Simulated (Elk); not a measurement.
# AlNi: responses from an all-electron ground state

Aim: an all-electron ground state, then a pass on a fine mesh and the responses that follow from it, each started from the saved state. Runs: reference run (Elk).

Computed with Elk 11.2.3 (patched build) (DFT LDA, all-electron APW+lo, scalar-relativistic unless said, unless a step's input says otherwise).

3 further runs of the same task are left out: 3 set aside as unsound or not needed.

### Step 1. Starting point

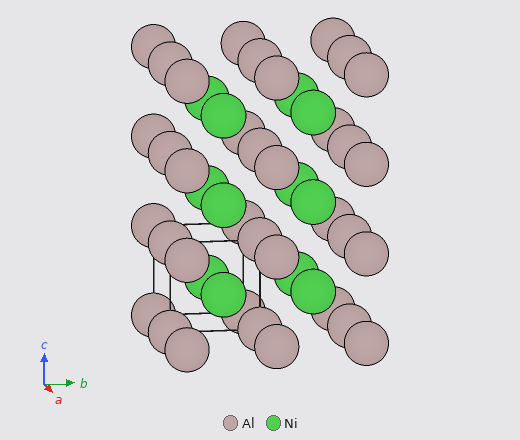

Start, viewed slightly off an axis; aluminium light grey, nickel green. 2×2×3 cells are drawn. Atoms on the faces are drawn again on the opposite ones.

Structure file:

```cif
data_structure
_symmetry_space_group_name_H-M 'P 1'
_symmetry_Int_Tables_number 1
_cell_length_a 2.8810
_cell_length_b 2.8810
_cell_length_c 2.8810
_cell_angle_alpha 90.000
_cell_angle_beta 90.000
_cell_angle_gamma 90.000
_cell_volume 23.91
loop_
_atom_site_label
_atom_site_type_symbol
_atom_site_fract_x
_atom_site_fract_y
_atom_site_fract_z
_atom_site_occupancy
Al1 Al 0.00000 0.00000 0.00000 1
Ni1 Ni 0.50000 0.50000 0.50000 1
```

Cartesian axes are those of the input's lattice vectors. The structure goes back to a database entry.

### Step 2. Reference run, ground state, Elk

The input, elk.in:

```
tasks
  0

xctype
  3

rgkmax
  7.5

gmaxvr
  14.0

lmaxapw
  9

lmaxo
  7

lmaxi
  2

nrmtscf
  1.5

lradstp
  4

nempty
  5

epspot
  1e-06

epsengy
  0.0001

maxscl
  150

swidth
  0.001

sppath
  './'

avec
  5.44430096505 0.00000000000 0.00000000000
  0.00000000000 5.44430096505 0.00000000000
  0.00000000000 0.00000000000 5.44430096505

atoms
  2
  'Al.in'
  1
  0.000000000000 0.000000000000 0.000000000000   0.000 0.000 0.000
  'Ni.in'
  1
  0.500000000000 0.500000000000 0.500000000000   0.000 0.000 0.000

ngridk
  10 10 10
```

The species files are Elk's own, with muffin-tin radii of Al 2.07, Ni 2.26 bohr and local orbitals added for Al d.

Launch:

```sh
OMP_NUM_THREADS=1 elk
```

Standard output:

```text
┌─────────────────────────────────┐
│ Elk code version 11.2.3 started │
└─────────────────────────────────┘

┌──────────────────┐
│ Current task : 0 │
└──────────────────┘

Warning(gndstate): core states of species 1 leak from the muffin-tin :   0.9986121047E-03

Warning(gndstate): core states of species 2 leak from the muffin-tin :   0.6283607535E-03

┌──────────────────┐
│ Elk code stopped │
└──────────────────┘
```

INFO.OUT:

```text
┌─────────────────────────┐
│ Elk code version 11.2.3 │
└─────────────────────────┘

All units are atomic (Hartree, Bohr, etc.)

┌─────────────────────────────────────────────────┐
│ Ground-state run starting from atomic densities │
└─────────────────────────────────────────────────┘

Lattice vectors :
   5.444300965       0.000000000       0.000000000
   0.000000000       5.444300965       0.000000000
   0.000000000       0.000000000       5.444300965

Reciprocal lattice vectors :
   1.154084858       0.000000000       0.000000000
   0.000000000       1.154084858       0.000000000
   0.000000000       0.000000000       1.154084858

Unit cell volume      :    161.3713291
Brillouin zone volume :    1.537139310

Muffin-tin inner radius fraction :   0.1000000000E-01

Nuclei treated as point charges

Species : 1 (Al)
 parameters loaded from : Al.in
 name : aluminium
 nuclear charge    :   -13.00000000
 electronic charge :    13.00000000
 atomic mass :    49184.33496
 muffin-tin radius :    2.070000000
 number of radial points in muffin-tin :    597
 inner part over the whole radius :   0.9162466174E-02
 number on inner part of muffin-tin    :    417
 approximate nuclear radius :   0.5839653600E-04
 number of mesh points to nuclear radius :    195
 atomic positions (lattice), magnetic fields (Cartesian) :
  1 :   0.00000000  0.00000000  0.00000000    0.00000000  0.00000000  0.00000000

Species : 2 (Ni)
 parameters loaded from : Ni.in
 name : nickel
 nuclear charge    :   -28.00000000
 electronic charge :    28.00000000
 atomic mass :    106991.5231
 muffin-tin radius :    2.260000000
 number of radial points in muffin-tin :    749
 inner part over the whole radius :   0.9823227991E-02
 number on inner part of muffin-tin    :    533
 approximate nuclear radius :   0.7325707712E-04
 number of mesh points to nuclear radius :    266
 atomic positions (lattice), magnetic fields (Cartesian) :
  1 :   0.50000000  0.50000000  0.50000000    0.00000000  0.00000000  0.00000000

Total number of atoms per unit cell :    2
Total muffin-tin volume :    85.50543516
 ratio of muffin-tin to unit cell volume :   0.5298675771

Spin treatment :
 spin-unpolarised

Number of Bravais lattice symmetries :   48
Number of crystal symmetries         :   48
Crystal has inversion symmetry
Real symmetric eigensolver will be used

k-point grid :     10    10    10
k-point offset :    0.000000000       0.000000000       0.000000000
k-point set is reduced with full crystal symmetry group
Total number of k-points :       56

Muffin-tin radius times maximum |G+k| :    7.500000000
 using average radius
Maximum |G+k| for APW functions       :    3.464203233
Maximum (1/2)|G+k|²                   :    6.000352021
Maximum |G| for potential and density :    14.00000000
Constant for pseudocharge density :    8
 order of it for each species :   15  15
 order of it for pair densities of each species (exact exchange by exxq0 0: 16) :   10  12
Radial integration step length :    4

G-vector grid sizes :     25    25    25
Number of G-vectors :     7497

Maximum angular momentum used for
 APW functions            :    9
 outer part of muffin-tin :    7
 inner part of muffin-tin :    2

Total nuclear charge    :   -41.00000000
Total core charge       :    16.00000000
Total valence charge    :    25.00000000
Total excess charge     :    0.000000000
Total electronic charge :    41.00000000

Effective Wigner radius, rₛ :   0.9794553361

Number of empty states         :     10
Total number of valence states :     23
Total number of core states    :     16

Third-order local-orbitals added for an l without core states : T
Total number of local-orbitals :     42

Exchange-correlation functional :      3     0     0
 Perdew-Wang/Ceperley-Alder, Phys. Rev. B 45, 13244 (1992)
 gradient requirement :    0
 local density approximation (LDA)

Smearing type :    3
 Fermi-Dirac
Smearing width :   0.1000000000E-02
Effective electronic temperature (K) :    315.7750248

Mixing type :    3
 Broyden mixing, J. Phys. A: Math. Gen. 17, L317 (1984)

Kohn-Sham potential initialised from atomic data

┌──────────────────────────────┐
│ Self-consistent loop started │
└──────────────────────────────┘

┌─────────────────┐
│ Loop number : 1 │
└─────────────────┘

Energies :
 Fermi                       :     0.21784794946549
 sum of occupied eigenvalues :     -1002.7066922903
 electron kinetic            :      1787.3699340796
 core electron kinetic       :      1562.2250609971
 Coulomb                     :     -3468.6127986100
 Coulomb potential           :     -2674.1259297003
 nuclear-nuclear             :     -301.94453844089
 electron-nuclear            :     -3668.7559095877
 Hartree                     :      502.08764941853
 Madelung                    :     -2131.5498337599
 xc potential                :     -115.95069666960
 exchange                    :     -75.840800103839
 correlation                 :     -3.4628266492755
 electron entropic           :    -0.12633344113722E-03
 total energy                :     -1760.5466176170

Density of states at Fermi energy :    44.56141153
 (states/Hartree/unit cell)

Estimated indirect band gap :   0.5309428027E-03
 from k-point 51 to k-point 42
Estimated direct band gap   :   0.6843109320E-01
 at k-point 44

Charges :
 core                        :    16.00000000
 valence                     :    25.00000000
 interstitial                :    2.527384771
 muffin-tins (core leakage)
  species : 1 (Al)
   atom 1                    :    10.94122997     (  0.1067819680E-02)
  species : 2 (Ni)
   atom 1                    :    27.53138526     (  0.6188172085E-03)
 total in muffin-tins        :    38.47261523
 total calculated charge     :    40.99809728
 total charge                :    41.00000000
 error                       :   0.1902715658E-02

[... loops left out ...]

┌──────────────────┐
│ Loop number : 15 │
└──────────────────┘

Energies :
 Fermi                       :     0.32108196089866
 sum of occupied eigenvalues :     -999.05217159428
 electron kinetic            :      1783.9995797761
 core electron kinetic       :      1562.4654560923
 Coulomb                     :     -3465.4652719017
 Coulomb potential           :     -2678.6478734836
 nuclear-nuclear             :     -301.94453844089
 electron-nuclear            :     -3657.8864667525
 Hartree                     :      494.36573329171
 Madelung                    :     -2126.1413351599
 xc potential                :     -104.40387788679
 exchange                    :     -75.451335322678
 correlation                 :     -3.4505509311879
 electron entropic           :    -0.59880077118610E-04
 total energy                :     -1760.3676382596

Density of states at Fermi energy :    17.94718607
 (states/Hartree/unit cell)

Estimated indirect band gap :   0.3224014109E-02
 from k-point 44 to k-point 42
Estimated direct band gap   :   0.4369543619E-01
 at k-point 52

Charges :
 core                        :    16.00000000
 valence                     :    25.00000000
 interstitial                :    2.744429398
 muffin-tins (core leakage)
  species : 1 (Al)
   atom 1                    :    11.09047015     (  0.9986121047E-03)
  species : 2 (Ni)
   atom 1                    :    27.16510045     (  0.6283607535E-03)
 total in muffin-tins        :    38.25557060
 total calculated charge     :    40.99815728
 total charge                :    41.00000000
 error                       :   0.1842721988E-02

┌──────────────────────────────┐
│ Self-consistent loop stopped │
└──────────────────────────────┘

Warning : core states of species 1 leak from the muffin-tin :   0.9986121047E-03

Warning : core states of species 2 leak from the muffin-tin :   0.6283607535E-03

Wrote STATE.OUT
```

It took 9.4 s on 1 thread of Arm Neoverse V2, shared host; peak memory 0.05 GiB.

No gap on this mesh.

### Step 3. Reference run, fine mesh, Elk

elk.in, as its differences from that of step 2:

```diff
@@ -1,3 +1,4 @@
 tasks
-  0
+  1
+  120
 
@@ -28,3 +29,3 @@
 nempty
-  5
+  8
 
@@ -37,3 +38,3 @@
 maxscl
-  150
+  1
 
@@ -41,2 +42,8 @@
   0.001
+
+lorbcnd
+  .true.
+
+nxlo
+  3
 
@@ -60,2 +67,2 @@
 ngridk
-  10 10 10
+  16 16 16
```

Launch:

```sh
OMP_NUM_THREADS=1 elk
```

Standard output:

```text
┌─────────────────────────────────┐
│ Elk code version 11.2.3 started │
└─────────────────────────────────┘

┌──────────────────┐
│ Current task : 1 │
└──────────────────┘

Warning(gndstate): core states of species 1 leak from the muffin-tin :   0.9986121106E-03

Warning(gndstate): core states of species 2 leak from the muffin-tin :   0.6283607613E-03

┌────────────────────┐
│ Current task : 120 │
└────────────────────┘

Info(writepmat):
 momentum matrix elements written to file PMAT.OUT

┌──────────────────┐
│ Elk code stopped │
└──────────────────┘
```

INFO.OUT:

```text
┌─────────────────────────┐
│ Elk code version 11.2.3 │
└─────────────────────────┘

All units are atomic (Hartree, Bohr, etc.)

┌──────────────────────────────────────────┐
│ Ground-state run resuming from STATE.OUT │
└──────────────────────────────────────────┘

Lattice vectors :
   5.444300965       0.000000000       0.000000000
   0.000000000       5.444300965       0.000000000
   0.000000000       0.000000000       5.444300965

Reciprocal lattice vectors :
   1.154084858       0.000000000       0.000000000
   0.000000000       1.154084858       0.000000000
   0.000000000       0.000000000       1.154084858

Unit cell volume      :    161.3713291
Brillouin zone volume :    1.537139310

Muffin-tin inner radius fraction :   0.1000000000E-01

Nuclei treated as point charges

Species : 1 (Al)
 parameters loaded from : Al.in
 name : aluminium
 nuclear charge    :   -13.00000000
 electronic charge :    13.00000000
 atomic mass :    49184.33496
 muffin-tin radius :    2.070000000
 number of radial points in muffin-tin :    597
 inner part over the whole radius :   0.9162466174E-02
 number on inner part of muffin-tin    :    417
 approximate nuclear radius :   0.5839653600E-04
 number of mesh points to nuclear radius :    195
 atomic positions (lattice), magnetic fields (Cartesian) :
  1 :   0.00000000  0.00000000  0.00000000    0.00000000  0.00000000  0.00000000

Species : 2 (Ni)
 parameters loaded from : Ni.in
 name : nickel
 nuclear charge    :   -28.00000000
 electronic charge :    28.00000000
 atomic mass :    106991.5231
 muffin-tin radius :    2.260000000
 number of radial points in muffin-tin :    749
 inner part over the whole radius :   0.9823227991E-02
 number on inner part of muffin-tin    :    533
 approximate nuclear radius :   0.7325707712E-04
 number of mesh points to nuclear radius :    266
 atomic positions (lattice), magnetic fields (Cartesian) :
  1 :   0.50000000  0.50000000  0.50000000    0.00000000  0.00000000  0.00000000

Total number of atoms per unit cell :    2
Total muffin-tin volume :    85.50543516
 ratio of muffin-tin to unit cell volume :   0.5298675771

Spin treatment :
 spin-unpolarised

Number of Bravais lattice symmetries :   48
Number of crystal symmetries         :   48
Crystal has inversion symmetry
Real symmetric eigensolver will be used

k-point grid :     16    16    16
k-point offset :    0.000000000       0.000000000       0.000000000
k-point set is reduced with full crystal symmetry group
Total number of k-points :      165

Muffin-tin radius times maximum |G+k| :    7.500000000
 using average radius
Maximum |G+k| for APW functions       :    3.464203233
Maximum (1/2)|G+k|²                   :    6.000352021
Maximum |G| for potential and density :    14.00000000
Constant for pseudocharge density :    8
 order of it for each species :   15  15
 order of it for pair densities of each species (exact exchange by exxq0 0: 16) :   10  12
Radial integration step length :    4

G-vector grid sizes :     25    25    25
Number of G-vectors :     7497

Maximum angular momentum used for
 APW functions            :    9
 outer part of muffin-tin :    7
 inner part of muffin-tin :    2

Total nuclear charge    :   -41.00000000
Total core charge       :    16.00000000
Total valence charge    :    25.00000000
Total excess charge     :    0.000000000
Total electronic charge :    41.00000000

Effective Wigner radius, rₛ :   0.9794553361

Number of empty states         :     16
Total number of valence states :     29
Total number of core states    :     16

Conduction state local-orbitals added automatically
Third-order local-orbitals added for an l without core states : F
Total number of local-orbitals :    211

Exchange-correlation functional :      3     0     0
 Perdew-Wang/Ceperley-Alder, Phys. Rev. B 45, 13244 (1992)
 gradient requirement :    0
 local density approximation (LDA)

Smearing type :    3
 Fermi-Dirac
Smearing width :   0.1000000000E-02
Effective electronic temperature (K) :    315.7750248

Mixing type :    3
 Broyden mixing, J. Phys. A: Math. Gen. 17, L317 (1984)

Potential read in from STATE.OUT

┌──────────────────────────────┐
│ Self-consistent loop started │
└──────────────────────────────┘

┌─────────────────┐
│ Loop number : 1 │
└─────────────────┘

Reached self-consistent loops maximum

Energies :
 Fermi                       :     0.32020584451913
 sum of occupied eigenvalues :     -999.05214108866
 electron kinetic            :      1784.0231385333
 core electron kinetic       :      1562.4653265891
 Coulomb                     :     -3465.4873208970
 Coulomb potential           :     -2678.6457809776
 nuclear-nuclear             :     -301.94453844089
 electron-nuclear            :     -3657.9324839552
 Hartree                     :      494.38970149909
 Madelung                    :     -2126.1644304082
 xc potential                :     -104.42949864428
 exchange                    :     -75.452879017149
 correlation                 :     -3.4505918370240
 electron entropic           :    -0.77274656876204E-04
 total energy                :     -1760.3677304926

Density of states at Fermi energy :    24.72285226
 (states/Hartree/unit cell)

Estimated indirect band gap :   0.1465497030E-02
 from k-point 97 to k-point 101
Estimated direct band gap   :   0.3546298880E-01
 at k-point 143

Charges :
 core                        :    16.00000000
 valence                     :    25.00000000
 interstitial                :    2.743428035
 muffin-tins (core leakage)
  species : 1 (Al)
   atom 1                    :    11.09103561     (  0.9986121106E-03)
  species : 2 (Ni)
   atom 1                    :    27.16553636     (  0.6283607613E-03)
 total in muffin-tins        :    38.25657196
 total calculated charge     :    40.99815129
 total charge                :    41.00000000
 error                       :   0.1848709326E-02

┌──────────────────────────────┐
│ Self-consistent loop stopped │
└──────────────────────────────┘

Warning : core states of species 1 leak from the muffin-tin :   0.9986121106E-03

Warning : core states of species 2 leak from the muffin-tin :   0.6283607613E-03
```

Run time: 8.4 s. Hardware: 1 thread of Arm Neoverse V2, shared host; peak memory 0.08 GiB.

No gap on this mesh.

### Step 4. Reference run, optics, Elk

elk.in, as its differences from that of step 3:

```diff
@@ -1,4 +1,3 @@
 tasks
-  1
-  120
+  121
 
@@ -38,6 +37,6 @@
 maxscl
-  1
+  150
 
 swidth
-  0.001
+  0.005
 
@@ -48,2 +47,5 @@
   3
+
+intraband
+  .true.
 
@@ -68 +70,10 @@
   16 16 16
+
+wplot
+  100 100 0
+  0.007350 0.742336
+
+optcomp
+  1 1
+  2 2
+  3 3
```

Launch:

```sh
OMP_NUM_THREADS=1 elk
```

The terminal shows:

```text
┌─────────────────────────────────┐
│ Elk code version 11.2.3 started │
└─────────────────────────────────┘

┌────────────────────┐
│ Current task : 121 │
└────────────────────┘

Info(dielectric):
 dielectric tensor written to EPSILON_ij.OUT
 optical conductivity written to SIGMA_ij.OUT
 plasma frequency written to PLASMA_ij.OUT
 for components
  i = 1, j = 1
  i = 2, j = 2
  i = 3, j = 3

┌──────────────────┐
│ Elk code stopped │
└──────────────────┘
```

It took 7.8 s on 1 thread of Arm Neoverse V2, shared host; peak memory 0.04 GiB.

Dielectric function (independent particles; smoothed further over energy, so single values depart from the program's file; independent particles, no excitons); n, R and the loss function are for light polarised along x:

```tsv
E (eV)	Re εxx	Im εxx	n	R	loss
1.0	-36.30	11.10	0.91	0.911	0.008
1.8	-0.40	7.69	1.91	0.390	0.130
2.6	1.52	12.64	2.67	0.440	0.078
3.4	2.01	8.22	2.29	0.348	0.115
4.2	2.99	10.98	2.68	0.396	0.085
5.0	0.55	9.50	2.24	0.402	0.105
5.8	-1.36	9.48	2.03	0.446	0.103
6.6	-2.35	7.09	1.60	0.452	0.127
7.4	-2.07	6.04	1.47	0.431	0.148
8.2	-2.95	4.75	1.15	0.483	0.152
9.0	-2.63	3.55	0.94	0.483	0.182
9.8	-2.33	2.60	0.76	0.493	0.214
10.6	-1.69	2.13	0.72	0.443	0.288
11.4	-1.58	1.87	0.66	0.447	0.312
12.2	-1.42	1.44	0.55	0.468	0.351
13.0	-1.05	1.09	0.48	0.447	0.474
13.8	-0.78	0.91	0.46	0.412	0.636
14.6	-0.54	0.84	0.48	0.354	0.841
15.4	-0.41	0.78	0.49	0.317	1.005
16.2	-0.27	0.71	0.49	0.281	1.232
17.0	-0.17	0.62	0.49	0.258	1.491
17.8	-0.06	0.65	0.54	0.207	1.522
18.6	-0.06	0.56	0.50	0.217	1.760
19.4	0.04	0.50	0.52	0.182	2.000
```

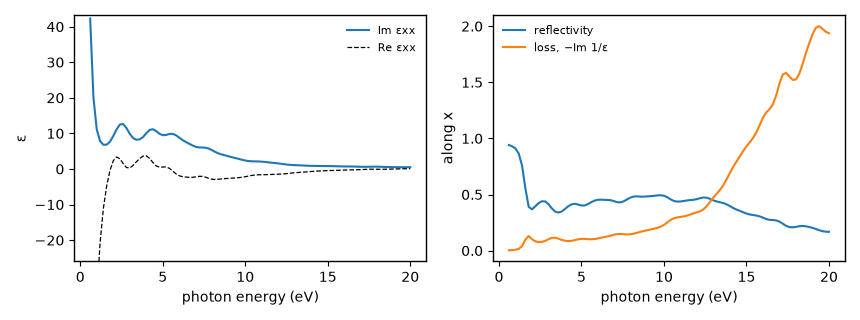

Dielectric function, reflectivity and loss function (independent particles).

### Step 5. Reference run, nesting, Elk

elk.in, as its differences from that of step 4:

```diff
@@ -1,3 +1,4 @@
 tasks
-  121
+  105
+  10
 
@@ -48,5 +49,2 @@
 
-intraband
-  .true.
-
 sppath
@@ -72,8 +70,3 @@
 wplot
-  100 100 0
-  0.007350 0.742336
-
-optcomp
-  1 1
-  2 2
-  3 3
+  120 100 1
+  -0.3 0.3
```

Launch:

```sh
OMP_NUM_THREADS=1 elk
```

Standard output:

```text
┌─────────────────────────────────┐
│ Elk code version 11.2.3 started │
└─────────────────────────────────┘

┌────────────────────┐
│ Current task : 105 │
└────────────────────┘

Info(nesting):
 Nesting function N(q) written to NEST3D.OUT for plotting

 Total integrated nesting per unit volume written to NESTING.OUT

┌───────────────────┐
│ Current task : 10 │
└───────────────────┘

Info(writedos):
 Total density of states written to TDOS.OUT

 Partial density of states written to PDOS_Sss_Aaaaa.OUT
 for all species and atoms

 Spin-quantisation axis :    0.000000000       0.000000000       1.000000000

 Eigenvalues of a random matrix symmetrised with the site
 symmetries in the Yₗₘ basis written to ELMIREP.OUT for all
 species and atoms. Degenerate eigenvalues correspond to
 irreducible representations of each site symmetry group

 Interstitial density of states written to IDOS.OUT

 Fermi energy is at zero in plots

 DOS units are states/Hartree/unit cell

┌──────────────────┐
│ Elk code stopped │
└──────────────────┘
```

Run time: 14 s. Hardware: 1 thread of Arm Neoverse V2, shared host; peak memory 0.1 GiB.

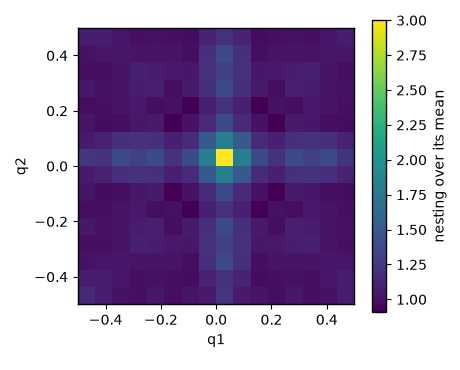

Nesting function in the plane q3 = 0, over its mean, cut off at 3.

(Continued in part 2 of 2.)
